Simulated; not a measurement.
## Molecular dynamics, with input and output: C3H6F (part 1 of 3)

- system: C3H6F, multiplicity 2, SMILES [CH2]CCF
- method: UKS PBE-d3bjatm/6-31G*

The geometry comes from this level: PBE0-D4/def2-TZVP.

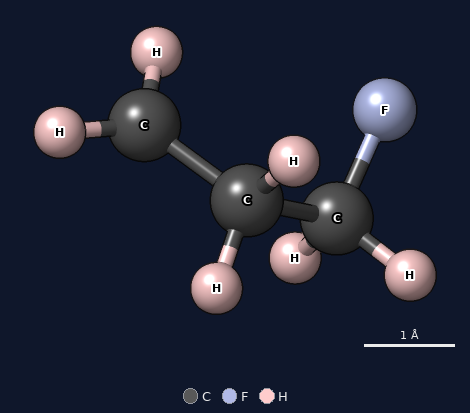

Fig. 1: The starting structure (ball-and-stick view, seen at a tilt). Bond lengths as drawn: C–C 1.48 to 1.51 Å, C–F 1.39 Å and C–H 1.08 to 1.10 Å.

**The input**
```yaml
crystal:
  periodic: [false, false, false]
  atoms:
    - {symbol: C, position_ang: [-0.923357, 1.041004, -0.044295]}
    - {symbol: C, position_ang: [0.148453, 0.156998, -0.555894]}
    - {symbol: C, position_ang: [0.664984, -0.824594, 0.470637]}
    - {symbol: F, position_ang: [-0.355852, -1.666918, 0.880290]}
    - {symbol: H, position_ang: [-1.111787, 2.004082, -0.499891]}
    - {symbol: H, position_ang: [-1.631672, 0.670426, 0.685340]}
    - {symbol: H, position_ang: [0.998015, 0.745834, -0.921223]}
    - {symbol: H, position_ang: [-0.206204, -0.421211, -1.425015]}
    - {symbol: H, position_ang: [1.460582, -1.449217, 0.053795]}
    - {symbol: H, position_ang: [1.039838, -0.307703, 1.359357]}
basis:
  gaussian: {orbitals: "6-31G*"}
magnetization: {spin_polarized: true, initial_magnetization: 1}
hamiltonian: {xc: {name: PBE}, dispersion: d3bjatm}
md: {timestep: 0.5 fs, n_steps: 50, ensemble: nve, temperature: 300, initial_velocities: maxwell_boltzmann, seed: 682}
```

Launch command:
```bash
dft run in.yaml --threads 4 --pin off --events-out ev --progress --plain --max-ram 10444MiB
```

**The program's output**
```
Functional definition: PBE
  name "PBE"
  cite "Perdew, Burke & Ernzerhof, Phys. Rev. Lett. 77, 3865 (1996) doi:10.1103/PhysRevLett.77.3865"
  parent pbe
  parameter kappa = 0.804
  parameter beta = 0.06672455060314922
  exchange = pbe_x(kappa = kappa, mu = beta*pi^2/3)
  correlation = pbe_c(beta = beta)
893 factors; their error is unknown
mean field evaluation 1: about -5910.7830 eV, gradient 3.4e1 eV
mean field evaluation 2: about -5906.4707 eV, gradient 4.5e1 eV
mean field evaluation 4: about -5916.5418 eV, gradient 1.7e0 eV
mean field evaluation 8: about -5916.5512 eV, gradient 5.2e-2 eV
mean field evaluation 16: about -5916.4831 eV, gradient 6.3e-5 eV
mean field -5916.48313672 eV, -217.4267449381 hartree, gradient 1.2e-5 eV, S^2 0.753436; 0 other end points of the search recorded, 0 dependent functions left out
the calculation of the forces begins
reference -5916.48315573 eV, -217.4267456367 hartree; 17, 16 occupied and 55, 56 virtual orbitals, 893 factors
md step     0: t =     0.00 fs  T =   300.0 K  F+E_penalty+E_count = -5916.63718054 eV  E_kin = 0.310224 eV  conserved = -5916.32695654 eV  (29 SCF iters)
these checks for a lower state are left out or cut short: starts, cluster_reference, orbital_swaps, neighbouring_geometries, increment
893 factors; their error is unknown
mean field -5916.47606242 eV, -217.4264849623 hartree, gradient 2.3e-5 eV, S^2 0.753368; 0 other end points of the search recorded, 0 dependent functions left out
the calculation of the forces begins
reference -5916.47608143 eV, -217.4264856610 hartree; 17, 16 occupied and 55, 56 virtual orbitals, 893 factors
md step     1: t =     0.50 fs  T =   293.3 K  F+E_penalty+E_count = -5916.62999837 eV  E_kin = 0.303269 eV  conserved = -5916.32672932 eV  (31 SCF iters)
[... from here on the SCF iterations and repeated set-up lines of each step are left out, up to the last step ...]
md step     2: t =     1.00 fs  T =   269.7 K  F+E_penalty+E_count = -5916.60504433 eV  E_kin = 0.278933 eV  conserved = -5916.32611150 eV  (31 SCF iters)
md step     3: t =     1.50 fs  T =   238.2 K  F+E_penalty+E_count = -5916.57173091 eV  E_kin = 0.246369 eV  conserved = -5916.32536221 eV  (31 SCF iters)
md step     4: t =     2.00 fs  T =   209.6 K  F+E_penalty+E_count = -5916.54150591 eV  E_kin = 0.216712 eV  conserved = -5916.32479354 eV  (31 SCF iters)
md step     5: t =     2.50 fs  T =   192.0 K  F+E_penalty+E_count = -5916.52312358 eV  E_kin = 0.198513 eV  conserved = -5916.32461051 eV  (31 SCF iters)
md step     6: t =     3.00 fs  T =   188.3 K  F+E_penalty+E_count = -5916.51951342 eV  E_kin = 0.194700 eV  conserved = -5916.32481338 eV  (31 SCF iters)
md step     7: t =     3.50 fs  T =   195.8 K  F+E_penalty+E_count = -5916.52767862 eV  E_kin = 0.202444 eV  conserved = -5916.32523481 eV  (32 SCF iters)
md step     8: t =     4.00 fs  T =   208.4 K  F+E_penalty+E_count = -5916.54112593 eV  E_kin = 0.215458 eV  conserved = -5916.32566821 eV  (32 SCF iters)
md step     9: t =     4.50 fs  T =   219.5 K  F+E_penalty+E_count = -5916.55298844 eV  E_kin = 0.227011 eV  conserved = -5916.32597769 eV  (32 SCF iters)
md step    10: t =     5.00 fs  T =   224.4 K  F+E_penalty+E_count = -5916.55819042 eV  E_kin = 0.232064 eV  conserved = -5916.32612676 eV  (32 SCF iters)
md step    11: t =     5.50 fs  T =   220.5 K  F+E_penalty+E_count = -5916.55416181 eV  E_kin = 0.228023 eV  conserved = -5916.32613836 eV  (31 SCF iters)
md step    12: t =     6.00 fs  T =   207.5 K  F+E_penalty+E_count = -5916.54061927 eV  E_kin = 0.214578 eV  conserved = -5916.32604126 eV  (32 SCF iters)
md step    13: t =     6.50 fs  T =   187.0 K  F+E_penalty+E_count = -5916.51917954 eV  E_kin = 0.193337 eV  conserved = -5916.32584284 eV  (32 SCF iters)
md step    14: t =     7.00 fs  T =   162.1 K  F+E_penalty+E_count = -5916.49320453 eV  E_kin = 0.167663 eV  conserved = -5916.32554134 eV  (32 SCF iters)
md step    15: t =     7.50 fs  T =   137.8 K  F+E_penalty+E_count = -5916.46771042 eV  E_kin = 0.142546 eV  conserved = -5916.32516475 eV  (32 SCF iters)
md step    16: t =     8.00 fs  T =   119.9 K  F+E_penalty+E_count = -5916.44879824 eV  E_kin = 0.123994 eV  conserved = -5916.32480393 eV  (32 SCF iters)
md step    17: t =     8.50 fs  T =   113.7 K  F+E_penalty+E_count = -5916.44216198 eV  E_kin = 0.117558 eV  conserved = -5916.32460432 eV  (32 SCF iters)
md step    18: t =     9.00 fs  T =   122.0 K  F+E_penalty+E_count = -5916.45085105 eV  E_kin = 0.126151 eV  conserved = -5916.32470050 eV  (30 SCF iters)
md step    19: t =     9.50 fs  T =   143.3 K  F+E_penalty+E_count = -5916.47328223 eV  E_kin = 0.148157 eV  conserved = -5916.32512503 eV  (32 SCF iters)
md step    20: t =    10.00 fs  T =   171.2 K  F+E_penalty+E_count = -5916.50283690 eV  E_kin = 0.177080 eV  conserved = -5916.32575700 eV  (32 SCF iters)
md step    21: t =    10.50 fs  T =   196.7 K  F+E_penalty+E_count = -5916.52976888 eV  E_kin = 0.203411 eV  conserved = -5916.32635748 eV  (32 SCF iters)
md step    22: t =    11.00 fs  T =   211.0 K  F+E_penalty+E_count = -5916.54486029 eV  E_kin = 0.218180 eV  conserved = -5916.32668017 eV  (31 SCF iters)
md step    23: t =    11.50 fs  T =   209.4 K  F+E_penalty+E_count = -5916.54317030 eV  E_kin = 0.216579 eV  conserved = -5916.32659170 eV  (31 SCF iters)
md step    24: t =    12.00 fs  T =   193.3 K  F+E_penalty+E_count = -5916.52605954 eV  E_kin = 0.199922 eV  conserved = -5916.32613767 eV  (31 SCF iters)
md step    25: t =    12.50 fs  T =   169.2 K  F+E_penalty+E_count = -5916.50049303 eV  E_kin = 0.174973 eV  conserved = -5916.32551984 eV  (32 SCF iters)
md step    26: t =    13.00 fs  T =   146.0 K  F+E_penalty+E_count = -5916.47597323 eV  E_kin = 0.150979 eV  conserved = -5916.32499437 eV  (32 SCF iters)
md step    27: t =    13.50 fs  T =   131.4 K  F+E_penalty+E_count = -5916.46063725 eV  E_kin = 0.135891 eV  conserved = -5916.32474621 eV  (32 SCF iters)
md step    28: t =    14.00 fs  T =   129.2 K  F+E_penalty+E_count = -5916.45839658 eV  E_kin = 0.133582 eV  conserved = -5916.32481410 eV  (33 SCF iters)
md step    29: t =    14.50 fs  T =   138.4 K  F+E_penalty+E_count = -5916.46826772 eV  E_kin = 0.143165 eV  conserved = -5916.32510270 eV  (34 SCF iters)
md step    30: t =    15.00 fs  T =   155.0 K  F+E_penalty+E_count = -5916.48575047 eV  E_kin = 0.160290 eV  conserved = -5916.32546045 eV  (33 SCF iters)
md step    31: t =    15.50 fs  T =   173.4 K  F+E_penalty+E_count = -5916.50511729 eV  E_kin = 0.179353 eV  conserved = -5916.32576447 eV  (33 SCF iters)
md step    32: t =    16.00 fs  T =   188.9 K  F+E_penalty+E_count = -5916.52134657 eV  E_kin = 0.195385 eV  conserved = -5916.32596122 eV  (33 SCF iters)
md step    33: t =    16.50 fs  T =   198.2 K  F+E_penalty+E_count = -5916.53105749 eV  E_kin = 0.205004 eV  conserved = -5916.32605342 eV  (31 SCF iters)
md step    34: t =    17.00 fs  T =   199.7 K  F+E_penalty+E_count = -5916.53259293 eV  E_kin = 0.206533 eV  conserved = -5916.32605956 eV  (31 SCF iters)
md step    35: t =    17.50 fs  T =   193.2 K  F+E_penalty+E_count = -5916.52581294 eV  E_kin = 0.199830 eV  conserved = -5916.32598261 eV  (31 SCF iters)
md step    36: t =    18.00 fs  T =   180.1 K  F+E_penalty+E_count = -5916.51205276 eV  E_kin = 0.186244 eV  conserved = -5916.32580883 eV  (31 SCF iters)
md step    37: t =    18.50 fs  T =   163.2 K  F+E_penalty+E_count = -5916.49426871 eV  E_kin = 0.168734 eV  conserved = -5916.32553483 eV  (30 SCF iters)
md step    38: t =    19.00 fs  T =   146.8 K  F+E_penalty+E_count = -5916.47697153 eV  E_kin = 0.151764 eV  conserved = -5916.32520710 eV  (32 SCF iters)
md step    39: t =    19.50 fs  T =   135.8 K  F+E_penalty+E_count = -5916.46541205 eV  E_kin = 0.140477 eV  conserved = -5916.32493512 eV  (31 SCF iters)
md step    40: t =    20.00 fs  T =   134.4 K  F+E_penalty+E_count = -5916.46386232 eV  E_kin = 0.139008 eV  conserved = -5916.32485430 eV  (32 SCF iters)
md step    41: t =    20.50 fs  T =   143.6 K  F+E_penalty+E_count = -5916.47358065 eV  E_kin = 0.148535 eV  conserved = -5916.32504533 eV  (32 SCF iters)
md step    42: t =    21.00 fs  T =   160.7 K  F+E_penalty+E_count = -5916.49165109 eV  E_kin = 0.166187 eV  conserved = -5916.32546444 eV  (32 SCF iters)
md step    43: t =    21.50 fs  T =   179.6 K  F+E_penalty+E_count = -5916.51169240 eV  E_kin = 0.185746 eV  conserved = -5916.32594661 eV  (32 SCF iters)
md step    44: t =    22.00 fs  T =   193.5 K  F+E_penalty+E_count = -5916.52635370 eV  E_kin = 0.200060 eV  conserved = -5916.32629363 eV  (31 SCF iters)
md step    45: t =    22.50 fs  T =   197.2 K  F+E_penalty+E_count = -5916.53030641 eV  E_kin = 0.203923 eV  conserved = -5916.32638299 eV  (31 SCF iters)
md step    46: t =    23.00 fs  T =   189.4 K  F+E_penalty+E_count = -5916.52212480 eV  E_kin = 0.195906 eV  conserved = -5916.32621911 eV  (31 SCF iters)
md step    47: t =    23.50 fs  T =   172.5 K  F+E_penalty+E_count = -5916.50428281 eV  E_kin = 0.178384 eV  conserved = -5916.32589863 eV  (31 SCF iters)
md step    48: t =    24.00 fs  T =   151.1 K  F+E_penalty+E_count = -5916.48173565 eV  E_kin = 0.156199 eV  conserved = -5916.32553684 eV  (31 SCF iters)
md step    49: t =    24.50 fs  T =   130.5 K  F+E_penalty+E_count = -5916.46013494 eV  E_kin = 0.134910 eV  conserved = -5916.32522462 eV  (32 SCF iters)
these checks for a lower state are left out or cut short: starts, cluster_reference, orbital_swaps, neighbouring_geometries, increment
893 factors; their error is unknown
mean field -5916.29103603 eV, -217.4196853680 hartree, gradient 2.2e-5 eV, S^2 0.753435; 0 other end points of the search recorded, 0 dependent functions left out
the calculation of the forces begins
reference -5916.29105547 eV, -217.4196860823 hartree; 17, 16 occupied and 55, 56 virtual orbitals, 893 factors
893 factors; their error is unknown
mean field evaluation 416: about -5916.3615 eV, gradient 1.4e-1 eV
mean field -5916.29103603 eV, -217.4196853680 hartree, gradient 3.0e-5 eV, S^2 0.753435; 1 other end points of the search recorded, 0 dependent functions left out
the calculation of the forces begins
reference -5916.29105547 eV, -217.4196860823 hartree; 17, 16 occupied and 55, 56 virtual orbitals, 893 factors
md step    50: t =    25.00 fs  T =   115.4 K  F+E_penalty+E_count = -5916.44435616 eV  E_kin = 0.119330 eV  conserved = -5916.32502623 eV  (30 SCF iters)
```

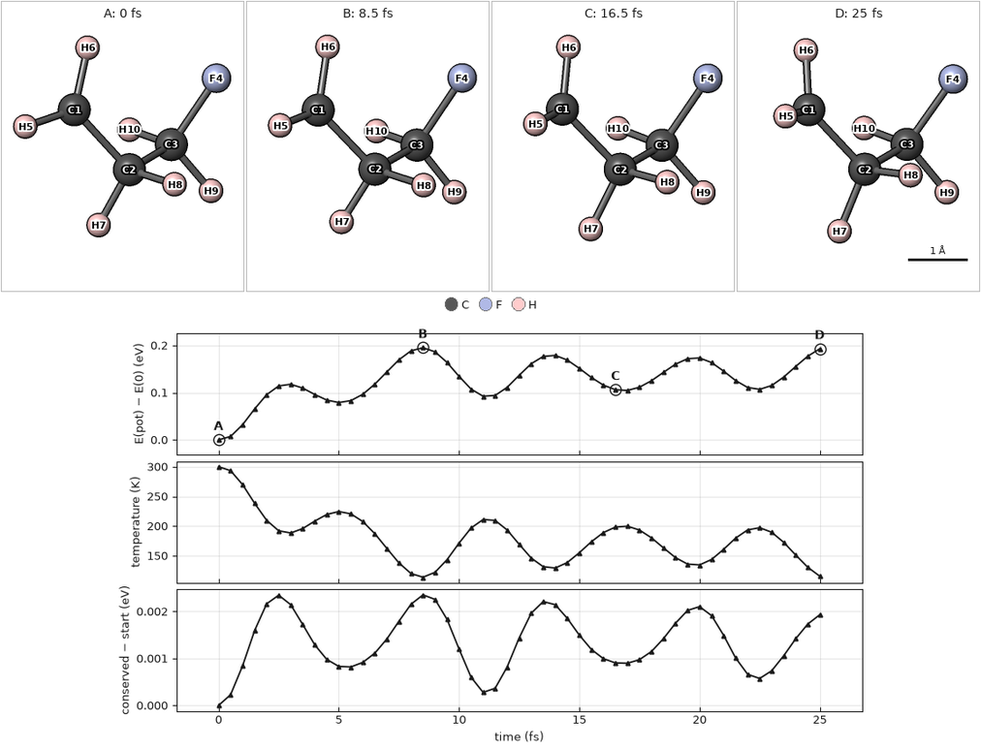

Fig. 2: Frames of the molecular dynamics (ball-and-stick, seen at a tilt) above the curves, on which the letters mark them. The trajectory kept here has 51 frames over 25 fs. The temperature starts at 300 K, ranges from 114 to 300 K and averages 162 K over the second half. The potential energy ends 0.193 eV above its first value. The conserved quantity stays within 0.0024 eV. After an unweighted best fit of the last frame on the first, the root-mean-square displacement is 0.22 Å, and H5 has moved furthest (0.47 Å).

```
Total energy: -5916.44437560 eV, -217.4253204934 hartree
Atom 0 at    -0.926516     1.072880    -0.049317 Å, force     0.689034    -0.396448     0.495174 eV/Å
Atom 1 at     0.171563     0.160704    -0.522732 Å, force     0.372289     1.431509    -0.129654 eV/Å
Atom 2 at     0.662445    -0.826405     0.475470 Å, force     1.697249    -0.180171     1.610184 eV/Å
Atom 3 at    -0.362602    -1.677410     0.852776 Å, force    -0.403472    -0.208316     0.108784 eV/Å
Atom 4 at    -1.497726     1.660571    -0.741093 Å, force    -0.219569     0.456886    -0.610578 eV/Å
Atom 5 at    -1.388991     0.920956     0.924031 Å, force     0.051511    -0.088292     0.237205 eV/Å
Atom 6 at     1.063405     0.678770    -1.022747 Å, force    -0.868763    -0.257541     0.524332 eV/Å
Atom 7 at    -0.271219    -0.447043    -1.276070 Å, force    -0.464754    -0.819254    -1.533028 eV/Å
Atom 8 at     1.507287    -1.463537     0.071478 Å, force    -0.526502     0.500460     0.133923 eV/Å
Atom 9 at     1.055764    -0.312168     1.422451 Å, force    -0.327021    -0.438834    -0.836342 eV/Å
Dipole moment:     0.177906     0.142484    -0.155999 e Å
```

**Trajectory as extended XYZ (Å, eV, eV/Å), 45 of the 51 frames kept, from step=0 to step=50**
```
10
Properties=species:S:1:pos:R:3:forces:R:3 step=0 time_fs=0.0 energy=-5916.63718 temperature=300.0
C    -0.9234    1.0410   -0.0443    0.0647   0.0098   0.0267
C     0.1485    0.1570   -0.5559   -0.0341   0.1491   0.0352
C     0.6650   -0.8246    0.4706    0.0108  -0.1114   0.0561
F    -0.3559   -1.6669    0.8803   -0.5045  -0.3171   0.1554
H    -1.1118    2.0041   -0.4999   -0.0832   0.3379  -0.1397
H    -1.6317    0.6704    0.6853   -0.2388  -0.1466   0.2399
H     0.9980    0.7458   -0.9212    0.2776   0.2099  -0.1671
H    -0.2062   -0.4212   -1.4250   -0.0891  -0.2239  -0.3001
H     1.4606   -1.4492    0.0538    0.3768  -0.1644  -0.1749
H     1.0398   -0.3077    1.3594    0.2198   0.2567   0.2685
10
Properties=species:S:1:pos:R:3:forces:R:3 step=1 time_fs=0.5 energy=-5916.63000 temperature=293.3
C    -0.9220    1.0430   -0.0444    0.0883  -0.3530   0.2149
C     0.1451    0.1559   -0.5573    0.4742   0.5230   0.3341
C     0.6669   -0.8258    0.4722    0.2367  -0.0350   0.2001
F    -0.3568   -1.6670    0.8793   -0.4357  -0.3003   0.1467
H    -1.1229    1.9870   -0.5061   -0.1418   0.7373  -0.3536
H    -1.6285    0.6775    0.6875   -0.2615  -0.1845   0.2926
H     1.0012    0.7581   -0.9207    0.0177  -0.0196  -0.0741
H    -0.2040   -0.4162   -1.4160   -0.2099  -0.4320  -0.6310
H     1.4714   -1.4520    0.0535    0.1642  -0.0328  -0.0840
H     1.0484   -0.3069    1.3715    0.0677   0.0969  -0.0457
10
Properties=species:S:1:pos:R:3:forces:R:3 step=2 time_fs=1.0 energy=-5916.60504 temperature=269.7
C    -0.9206    1.0449   -0.0444    0.0908  -0.6634   0.4032
C     0.1419    0.1549   -0.5586    0.9463   0.8694   0.6172
C     0.6689   -0.8269    0.4737    0.4532   0.0283   0.3235
F    -0.3577   -1.6671    0.8784   -0.3622  -0.2804   0.1378
H    -1.1344    1.9718   -0.5132   -0.2000   1.0686  -0.5460
H    -1.6260    0.6841    0.6903   -0.2597  -0.2080   0.3210
H     1.0044    0.7704   -0.9204   -0.2231  -0.2391   0.0080
H    -0.2023   -0.4122   -1.4085   -0.3178  -0.6206  -0.9329
H     1.4826   -1.4550    0.0530   -0.0497   0.0973   0.0075
H     1.0571   -0.3058    1.3835   -0.0777  -0.0521  -0.3394
10
Properties=species:S:1:pos:R:3:forces:R:3 step=3 time_fs=1.5 energy=-5916.57173 temperature=238.2
C    -0.9192    1.0466   -0.0443    0.0584  -0.8728   0.5643
C     0.1389    0.1541   -0.5598    1.3503   1.1492   0.8500
C     0.6710   -0.8281    0.4753    0.6389   0.0790   0.4153
F    -0.3587   -1.6673    0.8775   -0.2856  -0.2582   0.1294
H    -1.1463    1.9591   -0.5216   -0.2437   1.2830  -0.6878
H    -1.6240    0.6902    0.6939   -0.2336  -0.2166   0.3232
H     1.0071    0.7820   -0.9200   -0.4283  -0.4349   0.0729
H    -0.2014   -0.4097   -1.4032   -0.3978  -0.7638  -1.1657
H     1.4937   -1.4576    0.0525   -0.2502   0.2151   0.0919
H     1.0656   -0.3049    1.3947   -0.2084  -0.1800  -0.5936
```

Timing: the run behind this (10 atoms in its input) took 45 s of wall time on 4 threads of Arm Neoverse V2. The host was shared with other jobs. The program was a development build.
